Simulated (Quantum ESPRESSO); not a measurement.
# DyClO: which magnetic order is lowest, part 2 of 2

A self-consistent run ends on one state, which hangs on the start. Several orders of DyClO are started in Quantum ESPRESSO and their energies compared.

Quantum ESPRESSO 7.5; PBE with U = 7.5 eV on Dy f (atomic projectors); plane waves with SSSP 1.3 efficiency PBE potentials, no spin-orbit coupling.

So far, absolute magnetization (μB): step 2 (start 1: ferro ++) 10.2.

### 3. Start 2: antiferro +−

The input, pw.in:

```
&CONTROL
  calculation = 'scf'
  prefix = 'pwscf'
  outdir = './tmp'
  pseudo_dir = './pseudo'
  disk_io = 'nowf'
  tprnfor = .true.
  tstress = .true.
/
&SYSTEM
  ibrav = 0
  celldm(1) = 8
  nat = 6
  ntyp = 4
  ecutwfc = 55
  ecutrho = 440
  nbnd = 44
  occupations = 'smearing'
  smearing = 'fd'
  degauss = 0.00734986
  nspin = 2
  starting_magnetization(1) = 0.25
  starting_magnetization(2) = -0.25
  starting_magnetization(3) = 0
  starting_magnetization(4) = 0
/
&ELECTRONS
  conv_thr = 1.2d-08
  electron_maxstep = 150
  mixing_beta = 0.3
/
ATOMIC_SPECIES
Dy1   162.5000 Dy.paw.z_20.atompaw.wentzcovitch.v1.2.upf
Dy2   162.5000 Dy.paw.z_20.atompaw.wentzcovitch.v1.2.upf
Cl     35.4500 cl_pbe_v1.4.uspp.F.UPF
O      15.9990 O.pbe-n-kjpaw_psl.0.1.UPF
CELL_PARAMETERS alat
   0.9236482881905    0.0000000000000    0.0000000000000
   0.0000000000000    0.9236482881905    0.0000000000000
   0.0000000000000    0.0000000000000    1.5882307149354
ATOMIC_POSITIONS crystal
Dy1     0.0000000000    0.5000000000    0.1668660000
Dy2     0.5000000000    0.0000000000    0.8331340000
Cl      0.0000000000    0.5000000000    0.6277660000
Cl      0.5000000000    0.0000000000    0.3722340000
O       0.0000000000    0.0000000000    0.0000000000
O       0.5000000000    0.5000000000    0.0000000000
K_POINTS automatic
6 6 6 0 0 0
HUBBARD {atomic}
U Dy1-4f 7.5000
U Dy2-4f 7.5000
```

Launch:

```bash
$ OMP_NUM_THREADS=1 mpirun -n 4 pw.x -nk 4 -in pw.in > pw.out
```

The program printed:

```text
[banner, memory and clock lines left out]
Program PWSCF v.7.5 starts

     file Dy.paw.z_20.atompaw.wentzcovitch.v1.2.upf: wavefunction(s)  6S 0P 5D 0D 4F 0F renormalized
     file Dy.paw.z_20.atompaw.wentzcovitch.v1.2.upf: wavefunction(s)  6S 0P 5D 0D 4F 0F renormalized
     file O.pbe-n-kjpaw_psl.0.1.UPF: wavefunction(s)  2P renormalized
     Message from routine setup:
     using ibrav=0 with symmetry is DISCOURAGED, use correct ibrav instead

     bravais-lattice index     =            0
     lattice parameter (alat)  =       8.0000  a.u.
     unit-cell volume          =     693.7401 (a.u.)^3
     number of atoms/cell      =            6
     number of atomic types    =            4
     number of electrons       =        66.00
     number of Kohn-Sham states=           44
     kinetic-energy cutoff     =      55.0000  Ry
     charge density cutoff     =     440.0000  Ry
     scf convergence threshold =      1.2E-08
     mixing beta               =       0.3000
     number of iterations used =            8  plain     mixing
     Exchange-correlation= SLA  PW   PBX  PBC
                           (   1   4   3   4   0   0   0)
     Hubbard projectors: atomic
     Hubbard parameters of DFT+U (Dudarev formulation) in eV:
     U(Dy1-4f) =  7.5000
     U(Dy2-4f) =  7.5000

     Internal variables: lda_plus_u =T, lda_plus_u_kind = 0

     Internal variables: orbital_resolved =F, hub_pot_fix =F, apply_U = F

     celldm(1)=   8.000000  celldm(2)=   0.000000  celldm(3)=   0.000000
     celldm(4)=   0.000000  celldm(5)=   0.000000  celldm(6)=   0.000000

     crystal axes: (cart. coord. in units of alat)
               a(1) = (   0.923648   0.000000   0.000000 )
               a(2) = (   0.000000   0.923648   0.000000 )
               a(3) = (   0.000000   0.000000   1.588231 )

     reciprocal axes: (cart. coord. in units 2 pi/alat)
               b(1) = (  1.082663  0.000000  0.000000 )
               b(2) = (  0.000000  1.082663  0.000000 )
               b(3) = (  0.000000  0.000000  0.629631 )

     PseudoPot. # 1 for Dy read from file:
     Dy.paw.z_20.atompaw.wentzcovitch.v1.2.upf
     Pseudo is Projector augmented-wave + core cor, Zval = 20.0

     PseudoPot. # 2 for Dy read from file:
     Dy.paw.z_20.atompaw.wentzcovitch.v1.2.upf
     Pseudo is Projector augmented-wave + core cor, Zval = 20.0

     PseudoPot. # 3 for Cl read from file:
     cl_pbe_v1.4.uspp.F.UPF
     Pseudo is Ultrasoft + core correction, Zval =  7.0

     PseudoPot. # 4 for O  read from file:
     O.pbe-n-kjpaw_psl.0.1.UPF
     Pseudo is Projector augmented-wave + core cor, Zval =  6.0

     atomic species   valence    mass     pseudopotential
     Dy1              20.00   162.50000     Dy( 1.00)
     Dy2              20.00   162.50000     Dy( 1.00)
     Cl                7.00    35.45000     Cl( 1.00)
     O                 6.00    15.99900     O ( 1.00)

     Starting magnetic structure
     atomic species   magnetization
     Dy1             0.250
     Dy2            -0.250
     Cl              0.000
     O               0.000

      8 Sym. Ops. (no inversion) found ( 4 have fractional translation)

   Cartesian axes

     site n.     atom                  positions (alat units)
         1        Dy1    tau(   1) = (   0.0000000   0.4618241   0.2650217  )
         2        Dy2    tau(   2) = (   0.4618241   0.0000000   1.3232090  )
         3        Cl     tau(   3) = (   0.0000000   0.4618241   0.9970372  )
         4        Cl     tau(   4) = (   0.4618241   0.0000000   0.5911935  )
         5        O      tau(   5) = (   0.0000000   0.0000000   0.0000000  )
         6        O      tau(   6) = (   0.4618241   0.4618241   0.0000000  )

     number of k points=    40  Fermi-Dirac smearing, width (Ry)=  0.0073
                       cart. coord. in units 2pi/alat
        k(    1) = (   0.0000000   0.0000000   0.0000000), wk =   0.0046296
        k(    2) = (   0.0000000   0.0000000   0.1049386), wk =   0.0092593
        k(    3) = (   0.0000000   0.0000000   0.2098771), wk =   0.0092593
        k(    4) = (   0.0000000   0.0000000  -0.3148157), wk =   0.0046296
        k(    5) = (   0.0000000   0.1804439   0.0000000), wk =   0.0185185
        [... 35 further k-points ...]

     Dense  grid:   108073 G-vectors     FFT dimensions: (  50,  50,  90)

     Smooth grid:    38175 G-vectors     FFT dimensions: (  36,  36,  60)

     Generating pointlists ...
     new r_m :   0.2196 (alat units)  1.7571 (a.u.) for type    1
     new r_m :   0.2196 (alat units)  1.7571 (a.u.) for type    2
     new r_m :   0.3011 (alat units)  2.4091 (a.u.) for type    3
     new r_m :   0.2196 (alat units)  1.7571 (a.u.) for type    4

     Initial potential from superposition of free atoms

     starting charge      65.9923, renormalised to      66.0000

     negative rho (up, down):  1.476E-02 1.476E-02

     STARTING HUBBARD OCCUPATIONS:

     =================== HUBBARD OCCUPATIONS ===================
     ------------------------ ATOM    1 ------------------------
     Tr[ns(  1)] (up, down, total) =   7.00000  2.00000  9.00000
     Atomic magnetic moment for atom   1 =   5.00000
     [... lines left out ...]
     ------------------------ ATOM    2 ------------------------
     Tr[ns(  2)] (up, down, total) =   2.00000  7.00000  9.00000
     Atomic magnetic moment for atom   2 =  -5.00000
     [... lines left out ...]
     Number of occupied Hubbard levels =   18.0000

     Atomic wfc used for Hubbard projectors are NOT orthogonalized

     Starting wfcs are   80 randomized atomic wfcs
     Checking if some PAW data can be deallocated...

     Self-consistent Calculation

     iteration #  1     ecut=    55.00 Ry     beta= 0.30
     Davidson diagonalization with overlap
     ethr =  1.00E-02,  avg # of iterations =  2.0

     =================== HUBBARD OCCUPATIONS ===================
     ------------------------ ATOM    1 ------------------------
     Tr[ns(  1)] (up, down, total) =   7.00295  3.53314 10.53609
     Atomic magnetic moment for atom   1 =   3.46980
     [... lines left out ...]
     ------------------------ ATOM    2 ------------------------
     Tr[ns(  2)] (up, down, total) =   0.55270  7.00253  7.55523
     Atomic magnetic moment for atom   2 =  -6.44983
     [... lines left out ...]
     Number of occupied Hubbard levels =   18.0913

     negative rho (up, down):  1.489E-02 1.489E-02

     total energy              =   -1702.26633552 Ry
     estimated scf accuracy    <       5.09184502 Ry

     total magnetization       =    -3.01 Bohr mag/cell
     absolute magnetization    =    10.23 Bohr mag/cell

     iteration #  2     ecut=    55.00 Ry     beta= 0.30
     Davidson diagonalization with overlap
     ethr =  7.71E-03,  avg # of iterations =  5.2

     negative rho (up, down):  1.489E-02 1.491E-02

     total energy              =   -1699.37782139 Ry
     estimated scf accuracy    <     121.60950023 Ry

     total magnetization       =    -2.08 Bohr mag/cell
     absolute magnetization    =     2.45 Bohr mag/cell

     [... further iterations left out ...]

     iteration # 23     ecut=    55.00 Ry     beta= 0.30
     Davidson diagonalization with overlap
     ethr =  1.05E-10,  avg # of iterations =  6.2

     negative rho (up, down):  1.450E-02 1.450E-02

     total energy              =   -1705.41539234 Ry
     estimated scf accuracy    <       0.00000003 Ry

     total magnetization       =     0.00 Bohr mag/cell
     absolute magnetization    =    10.12 Bohr mag/cell

     iteration # 24     ecut=    55.00 Ry     beta= 0.30
     Davidson diagonalization with overlap
     ethr =  3.81E-11,  avg # of iterations =  2.3

     negative rho (up, down):  1.450E-02 1.450E-02

     Magnetic moment per site  (integrated on atomic sphere of radius R)
     atom   1 (R=0.220)  charge= 15.8256  magn=  4.9305
     atom   2 (R=0.220)  charge= 15.8256  magn= -4.9306
     atom   3 (R=0.301)  charge=  6.6978  magn=  0.0035
     atom   4 (R=0.301)  charge=  6.6978  magn= -0.0035
     atom   5 (R=0.220)  charge=  6.1213  magn=  0.0000
     atom   6 (R=0.220)  charge=  6.1213  magn=  0.0000

     End of self-consistent calculation

     =================== HUBBARD OCCUPATIONS ===================
     ------------------------ ATOM    1 ------------------------
     Tr[ns(  1)] (up, down, total) =   7.00329  2.04204  9.04533
     Atomic magnetic moment for atom   1 =   4.96124
     [... lines left out ...]
     ------------------------ ATOM    2 ------------------------
     Tr[ns(  2)] (up, down, total) =   2.04205  7.00329  9.04533
     Atomic magnetic moment for atom   2 =  -4.96124
     [... lines left out ...]
     Number of occupied Hubbard levels =   18.0907

     [... lines left out ...]
     the Fermi energy is    11.5842 ev

!    total energy              =   -1705.41539236 Ry
     estimated scf accuracy    <       0.00000001 Ry
     smearing contrib. (-TS)   =      -0.00000000 Ry
     internal energy E=F+TS    =   -1705.41539236 Ry

     The total energy is F=E-TS. E is the sum of the following terms:
     one-electron contribution =    -430.92216544 Ry
     hartree contribution      =     249.78320088 Ry
     xc contribution           =     -90.20079943 Ry
     ewald contribution        =    -455.67709071 Ry
     Hubbard energy            =       0.02113121 Ry
     one-center paw contrib.   =    -978.41966887 Ry

     total magnetization       =    -0.00 Bohr mag/cell
     absolute magnetization    =    10.12 Bohr mag/cell

     convergence has been achieved in  24 iterations

     negative rho (up, down):  1.450E-02 1.450E-02

     Forces acting on atoms (cartesian axes, Ry/au):

     atom    1 type  1   force =     0.00000000    0.00000000    0.02159753
     atom    2 type  2   force =     0.00000000    0.00000000   -0.02164478
     atom    3 type  3   force =     0.00000000    0.00000000    0.00119950
     atom    4 type  3   force =     0.00000000    0.00000000   -0.00117084
     atom    5 type  4   force =     0.00000000    0.00000000    0.00000929
     atom    6 type  4   force =     0.00000000    0.00000000    0.00000929

     Total force =     0.030623     Total SCF correction =     0.000199

     Computing stress (Cartesian axis) and pressure

     negative rho (up, down):  1.450E-02 1.450E-02
          total   stress  (Ry/bohr**3)                   (kbar)     P=       34.00
   0.00023816   0.00000000   0.00000000           35.03        0.00        0.00
   0.00000000   0.00023816   0.00000000            0.00       35.03        0.00
   0.00000000   0.00000000   0.00021704            0.00        0.00       31.93
```

Elapsed: 4.7 min, on 4 MPI ranks of Arm Neoverse V2, shared host; peak memory 1.9 GiB; 19 min of CPU time.

Spin moment in the atom's sphere by atom:

```
atom  spin moment in the atom's sphere (μB)
 Dy1                                   4.93
 Dy2                                  -4.93
 Cl3                                   0.00
 Cl4                                   0.00
  O5                                   0.00
  O6                                   0.00
```

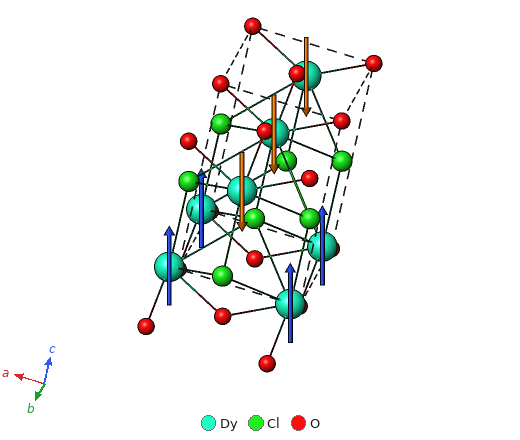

Spin moment in the atom's sphere as arrows, the longest 4.93 μB. Up and down stand for the sign. Arrows give size and sign along the axis of quantisation, drawn up and down the page. The two directions have two colours. 1×2×1 cells are drawn. Some periodic images of atoms are drawn too.

This step gave:

```
smearing term TS       : 3.10e-10 eV
pressure               : 3.400 GPa
magnetization          : 0 μB
absolute magnetization : 10.12 μB
final state            : antiferromagnetic
```

### 4. Start 3: no spin polarisation

pw.in, as its differences from that of step 3:

```diff
@@ -13,3 +13,3 @@
   nat = 6
-  ntyp = 4
+  ntyp = 3
   ecutwfc = 55
@@ -20,7 +20,2 @@
   degauss = 0.00734986
-  nspin = 2
-  starting_magnetization(1) = 0.25
-  starting_magnetization(2) = -0.25
-  starting_magnetization(3) = 0
-  starting_magnetization(4) = 0
 /
@@ -32,4 +27,3 @@
 ATOMIC_SPECIES
-Dy1   162.5000 Dy.paw.z_20.atompaw.wentzcovitch.v1.2.upf
-Dy2   162.5000 Dy.paw.z_20.atompaw.wentzcovitch.v1.2.upf
+Dy    162.5000 Dy.paw.z_20.atompaw.wentzcovitch.v1.2.upf
 Cl     35.4500 cl_pbe_v1.4.uspp.F.UPF
@@ -41,4 +35,4 @@
 ATOMIC_POSITIONS crystal
-Dy1     0.0000000000    0.5000000000    0.1668660000
-Dy2     0.5000000000    0.0000000000    0.8331340000
+Dy      0.0000000000    0.5000000000    0.1668660000
+Dy      0.5000000000    0.0000000000    0.8331340000
 Cl      0.0000000000    0.5000000000    0.6277660000
@@ -50,3 +44,2 @@
 HUBBARD {atomic}
-U Dy1-4f 7.5000
-U Dy2-4f 7.5000
+U Dy-4f 7.5000
```

The program printed:

```text
     [... lines left out ...]
Program PWSCF v.7.5 starts
     [... lines left out ...]
     number of atoms/cell      =            6
     [... lines left out ...]
     number of electrons       =        66.00
     number of Kohn-Sham states=           44
     kinetic-energy cutoff     =      55.0000  Ry
     charge density cutoff     =     440.0000  Ry
     scf convergence threshold =      1.2E-08
     [... lines left out ...]
     16 Sym. Ops., with inversion, found ( 8 have fractional translation)
     [... lines left out ...]
     number of k points=    40  Fermi-Dirac smearing, width (Ry)=  0.0073
     [... lines left out ...]
     iteration # 31     ecut=    55.00 Ry     beta= 0.30
     [... lines left out ...]
     Tr[ns(  1)] =   9.38070
     [... lines left out ...]
     Tr[ns(  2)] =   9.38070
     [... lines left out ...]
     the Fermi energy is     9.3923 ev
!    total energy              =   -1704.30999463 Ry
     estimated scf accuracy    <          8.7E-09 Ry
     smearing contrib. (-TS)   =      -0.01960328 Ry
     [... lines left out ...]
     convergence has been achieved in  31 iterations
     [... lines left out ...]
     Total force =     0.043855     Total SCF correction =     0.000267
     [... lines left out ...]
          total   stress  (Ry/bohr**3)                   (kbar)     P=       46.15
     [... lines left out ...]
```

Elapsed: 2.7 min, on 4 MPI ranks; peak memory 1.6 GiB; 11 min of CPU time.

This step gave:

| Quantity | Value |
| --- | --- |
| smearing term TS | 0.2667 eV |
| pressure | 4.615 GPa |
| final state | non-magnetic (no spin polarisation) |

### 5. An input with a fault

As a test, an input with a fault in it is run.

pw.in, as its differences from that of step 4:

```diff
@@ -11,3 +11,2 @@
   ibrav = 0
-  celldm(1) = 8
   nat = 6
@@ -16,6 +15,9 @@
   ecutrho = 440
-  nbnd = 44
+  nbnd = 49
   occupations = 'smearing'
   smearing = 'fd'
-  degauss = 0.00734986
+  nspin = 2
+  starting_magnetization(1) = 0.25
+  starting_magnetization(2) = 0
+  starting_magnetization(3) = 0
 /
@@ -23,3 +25,3 @@
   conv_thr = 1.2d-08
-  electron_maxstep = 150
+  electron_maxstep = 50
   mixing_beta = 0.3
@@ -30,6 +32,6 @@
 O      15.9990 O.pbe-n-kjpaw_psl.0.1.UPF
-CELL_PARAMETERS alat
-   0.9236482881905    0.0000000000000    0.0000000000000
-   0.0000000000000    0.9236482881905    0.0000000000000
-   0.0000000000000    0.0000000000000    1.5882307149354
+CELL_PARAMETERS angstrom
+   3.9101890000    0.0000000000    0.0000000000
+   0.0000000000    3.9101890000    0.0000000000
+   0.0000000000    0.0000000000    6.7236440000
 ATOMIC_POSITIONS crystal
```

The program printed:

```text
     [... lines left out ...]
Program PWSCF v.7.5 starts
     Error in routine  set_occupations (1):
      smearing requires a value for gaussian broadening (degauss)
 %%%%%%%%%%%%%%%%%%%%%%%%%%%%%%%%%%%%%%%%%%%%%%%%%%%%%%%%%%%%%%%%%%%%%%%%%%%%%%
     stopping ...
```

It took 0.56 s on 4 MPI ranks; peak memory 0.05 GiB.

The input was rejected at the start.

The program's message: “set_occupations (1): smearing requires a value for gaussian broadening (degauss)”

The fault put into the input: smearing without a width.

### 6. Ranking

An order is kept where moments of 0.15 μB or more survive with the typed signs; meshes match where a doubled cell samples the same k points as the first cell.

Orders:

```
               start        final state  typed order kept  energy over the lowest (meV a seeded atom)  largest site moment (μB)  net moment (μB a cell of the first run)  mesh matched  CPU time (s)
            ferro ++      ferromagnetic               yes                                      0.5423                      4.93                                       10           yes         991.4
        antiferro +-  antiferromagnetic               yes                                           0                     4.931                                        0           yes          1132
no spin polarisation       non-magnetic                 -                                        7520                         0                                        0           yes         658.5
```

### 7. Occupations of the corrected shells in the lowest state

Occupations of the Hubbard shells:

```
block  type  shell  spin  electrons                         occupation numbers
    1   Dy1     4f    up      7.003  1.000 1.000 1.000 1.000 1.001 1.001 1.001
    1   Dy1     4f  down      2.042  0.007 0.007 0.007 0.007 0.014 1.000 1.000
    2   Dy2     4f    up      2.042  0.007 0.007 0.007 0.007 0.014 1.000 1.000
    2   Dy2     4f  down      7.003  1.000 1.000 1.000 1.000 1.001 1.001 1.001
```

### 8. What came out

- lowest state found: antiferromagnetic (from antiferro +-)
- largest site moment: 4.93 μB
- next state with moments: ferromagnetic, 0.542 meV a seeded atom higher
- state without moments (under the same U): 7520 meV a seeded atom higher

**Reading.** The two lowest states lie so close that the mesh, the smearing, the functional or spin–orbit coupling could swap them. Under a U the spinless run pays the Hubbard penalty of a partly filled shell, so its energy overstates what forming the moments gains. This is the lowest of 3 collinear or spinless starts, no proof of the ground state. Open 4f shells have many stationary orbital fillings, so the state need not be the lowest, and spin-only moments miss the orbital part. Energies are free energies at an electronic temperature of 1160 K, which lowers moments and differences where the moments are itinerant. In another run degenerate orbitals of a corrected shell are partly filled, so under the U its energy may be too high.

[Logs and program files are shortened in this print: banners, set-up blocks, solver, clock and traceback lines can be left out without a mark of their own.]

[Logs are printed without paths, hosts, clocks, repeated set-up lines and the standing remarks that a program may print on its own settings, such as how far it seeks lower states.]

[Hosts, paths, dates, database ids (printed as entryN), source tags and the programs' standing remarks are cut or masked in the printed files.]

[Where a cell is said to come from a database of computed structures, the database is the Materials Project.]
